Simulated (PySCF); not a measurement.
**PBE/def2-QZVP run of CaO (SMILES [O]=[Ca])**

Aim: the vertical singlet–triplet gap of CaO at PBE/def2-QZVP, from 2 runs. Input form: a Python script.

The results are computed with PySCF 2.14.0.

## Step 1: Starting point

The species is CaO (2 atoms), meant as a singlet with charge 0. SMILES: `[O]=[Ca]`. The shape comes from GFN2-xTB, which is rough for such elements, and wasn't checked as a minimum.

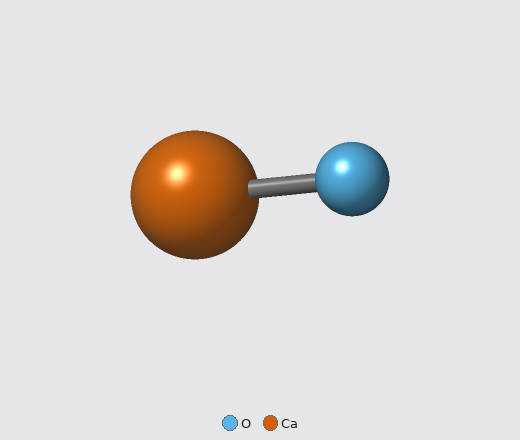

The structure, seen from a chosen angle (oxygen blue, calcium orange).

## Step 2: A single-point energy at PBE/def2-QZVP

The input, calc.py:

```python
from pyscf import gto, dft

mol = gto.M(
    atom='''
O      0.000000     0.000000     0.000000
Ca     0.000000     0.000000     3.487830
''',
    basis='def2-qzvp',
    unit='bohr',
    verbose=4,
    max_memory=1860,
)

mf = dft.RKS(mol, xc='pbe')
mf.conv_tol = 1e-10
mf.grids.level = 4
mf.kernel()
if not mf.converged:
    mf = mf.newton().run(mf.mo_coeff, mf.mo_occ)

etot = mf.e_tot
print(f'total energy: {etot:.8f} hartree')
```

Run with:

```
OMP_NUM_THREADS=1 python calc.py
```

Output:

```text
PySCF version 2.14.0

[INPUT] num. atoms = 2
[INPUT] num. electrons = 28
[INPUT] charge = 0
[INPUT] spin (= nelec alpha-beta = 2S) = 0
[INPUT] symmetry False subgroup None
[INPUT] Mole.unit = bohr
[INPUT] Symbol           X                Y                Z      unit          X                Y                Z       unit  Magmom
[INPUT]  1 O      0.000000000000   0.000000000000   0.000000000000 AA    0.000000000000   0.000000000000   0.000000000000 Bohr   0.0
[INPUT]  2 Ca     0.000000000000   0.000000000000   1.845680151563 AA    0.000000000000   0.000000000000   3.487830000000 Bohr   0.0

nuclear repulsion = 45.8737954544803
number of shells = 39
number of NR pGTOs = 192
number of NR cGTOs = 113
basis = def2-qzvp
ecp = {}

******** <class 'pyscf.dft.rks.RKS'> ********
method = RKS
initial guess = minao
damping factor = 0
level_shift factor = 0
DIIS = <class 'pyscf.scf.diis.CDIIS'>
diis_start_cycle = 1
diis_space = 8
diis_damp = 0
SCF conv_tol = 1e-10
SCF conv_tol_grad = None
SCF max_cycles = 50
direct_scf = True
direct_scf_tol = 1e-13
XC library pyscf.dft.libxc version 7.0.0
    S. Lehtola, C. Steigemann, M. J.T. Oliveira, and M. A.L. Marques.,  SoftwareX 7, 1–5 (2018)
XC functionals = pbe
    J. P. Perdew, K. Burke, and M. Ernzerhof.,  Phys. Rev. Lett. 77, 3865 (1996)
    J. P. Perdew, K. Burke, and M. Ernzerhof.,  Phys. Rev. Lett. 78, 1396 (1997)
    J. P. Perdew, K. Burke, and M. Ernzerhof.,  Phys. Rev. Lett. 77, 3865 (1996)
    J. P. Perdew, K. Burke, and M. Ernzerhof.,  Phys. Rev. Lett. 78, 1396 (1997)
radial grids:
    Treutler-Ahlrichs [JCP 102, 346 (1995); DOI:10.1063/1.469408] (M4) radial grids

becke partition: Becke, JCP 88, 2547 (1988); DOI:10.1063/1.454033
pruning grids: <function nwchem_prune>
grids dens level: 4
symmetrized grids: False
atomic radii adjust function: <function treutler_atomic_radii_adjust>
small_rho_cutoff = 0
Set gradient conv threshold to 1e-05
Initial guess from minao.
tot grids = 58256
init E= -752.397857425602
  HOMO = -0.427323380832874  LUMO = -0.131298634727654  gap/eV = 8.05524
cycle= 1 E= -752.060848097322  delta_E= 0.337  |g|= 1.49  |ddm|= 1.66
  HOMO = -0.0459057454324028  LUMO = -0.031467377420757  gap/eV = 0.39289
cycle= 2 E= -743.015742562883  delta_E= 9.05  |g|= 3.84  |ddm|= 2.73
  HOMO = -0.218205105166451  LUMO = -0.0695023780877062  gap/eV = 4.04641
cycle= 3 E= -752.475289510159  delta_E= -9.46  |g|= 0.439  |ddm|= 2.66
  HOMO = -0.123855846724274  LUMO = -0.0993126656118493  gap/eV = 0.66785
cycle= 4 E= -752.323770950417  delta_E= 0.152  |g|= 1.01  |ddm|= 1.04
  HOMO = -0.128908792848164  LUMO = -0.0868034538219723  gap/eV = 1.14574
cycle= 5 E= -752.543443953902  delta_E= -0.22  |g|= 0.206  |ddm|= 0.463
  HOMO = -0.136927638422549  LUMO = -0.0915030011013461  gap/eV = 1.23607
cycle= 6 E= -752.549197131999  delta_E= -0.00575  |g|= 0.135  |ddm|= 0.0743
  HOMO = -0.141029766304035  LUMO = -0.0914132208113965  gap/eV = 1.35013
cycle= 7 E= -752.553262326956  delta_E= -0.00407  |g|= 0.0185  |ddm|= 0.0639
  HOMO = -0.140978432168915  LUMO = -0.0912204808418252  gap/eV = 1.35398
cycle= 8 E= -752.553333993  delta_E= -7.17e-05  |g|= 0.00701  |ddm|= 0.0115
  HOMO = -0.141584180218243  LUMO = -0.0913774291150732  gap/eV = 1.36620
cycle= 9 E= -752.553345201157  delta_E= -1.12e-05  |g|= 0.00052  |ddm|= 0.00549
  HOMO = -0.141511801551775  LUMO = -0.0913659480809922  gap/eV = 1.36454
cycle= 10 E= -752.553345302761  delta_E= -1.02e-07  |g|= 9.99e-05  |ddm|= 0.000852
  HOMO = -0.141510539118004  LUMO = -0.0913631266397462  gap/eV = 1.36458
cycle= 11 E= -752.553345304218  delta_E= -1.46e-09  |g|= 4.44e-05  |ddm|= 5.47e-05
  HOMO = -0.141507363048777  LUMO = -0.0913622878176652  gap/eV = 1.36452
cycle= 12 E= -752.553345304686  delta_E= -4.68e-10  |g|= 4.33e-06  |ddm|= 2.77e-05
  HOMO = -0.141507044651335  LUMO = -0.0913622879209544  gap/eV = 1.36451
cycle= 13 E= -752.553345304692  delta_E= -5.46e-12  |g|= 9.92e-08  |ddm|= 3.23e-06
  HOMO = -0.141507044998193  LUMO = -0.0913623021233014  gap/eV = 1.36451
Extra cycle  E= -752.553345304692  delta_E= -1.14e-13  |g|= 2.3e-07  |ddm|= 2.31e-07
converged SCF energy = -752.553345304692
total energy: -752.55334530 hartree
```

Wall time 7.2 s (1 thread of Arm Neoverse V2, shared host); peak memory 0.53 GiB.

## Step 3: The triplet

The input, start.xyz:

```xyz
2

O      0.000000     0.000000     0.000000
Ca     0.000000     0.000000     1.845680
```

The input, run.py:

```python
from pyscf import gto, dft

molecule = gto.Mole()
molecule.atom = 'start.xyz'
molecule.max_memory = 1860
molecule.spin = 2
molecule.basis = 'def2-qzvp'
molecule.verbose = 3
molecule.build()

mf = dft.UKS(molecule)
mf.xc = 'pbe'
mf.grids.level = 4
mf.conv_tol = 1e-10
mf.kernel()
if not mf.converged:
    mf = mf.newton().run(mf.mo_coeff, mf.mo_occ)

etot = mf.e_tot
print(f'total energy: {etot:.8f} hartree')
```

Run with:

```
OMP_NUM_THREADS=1 python run.py
```

Output:

```text
WARN: HOMO -0.131298636059278 >= LUMO -0.427323394342175

WARN: HOMO -0.0781159945237258 >= LUMO -0.0781159945235859

WARN: HOMO -0.107355156388206 >= LUMO -0.213135297811807

WARN: HOMO -0.131783938377355 >= LUMO -0.220875717502045

WARN: HOMO -0.125298767120709 >= LUMO -0.213200429316835

WARN: HOMO -0.124953149931569 >= LUMO -0.217461708317049

WARN: HOMO -0.125157893003814 >= LUMO -0.218137911465576

WARN: HOMO -0.125179298229188 >= LUMO -0.217843316764214

WARN: HOMO -0.125163825829224 >= LUMO -0.217904576595821

WARN: HOMO -0.125156971604863 >= LUMO -0.217898147318556

WARN: HOMO -0.125156721798571 >= LUMO -0.217903233904015

WARN: HOMO -0.125156489920552 >= LUMO -0.217902383122357

WARN: HOMO -0.125156612864342 >= LUMO -0.217902346266496

converged SCF energy = -752.488797077154  <S^2> = 2.0024834  2S+1 = 3.0016552
total energy: -752.48879708 hartree
```

It took 11 s on 1 thread of Arm Neoverse V2, shared host; peak memory 0.53 GiB.

## Step 4: Outcome

At PBE/def2-QZVP:

| quantity | value |
| --- | --- |
| singlet: total energy | -752.55335 Eh |
| singlet: dipole moment | 8.03 D |
| singlet: HOMO energy | -3.85 eV |
| singlet: LUMO energy | -2.49 eV |
| singlet: HOMO–LUMO gap | 1.36 eV |
| triplet: total energy | -752.48880 Eh |
| triplet: dipole moment | 1.81 D |
| triplet: HOMO energy (highest over α and β) | -3.41 eV |
| triplet: ⟨S²⟩ | 2.002 |
| vertical energy of the triplet above the singlet | 1.756 eV |

In words: At this shape the triplet lies 1.76 eV (41 kcal/mol) above the singlet.
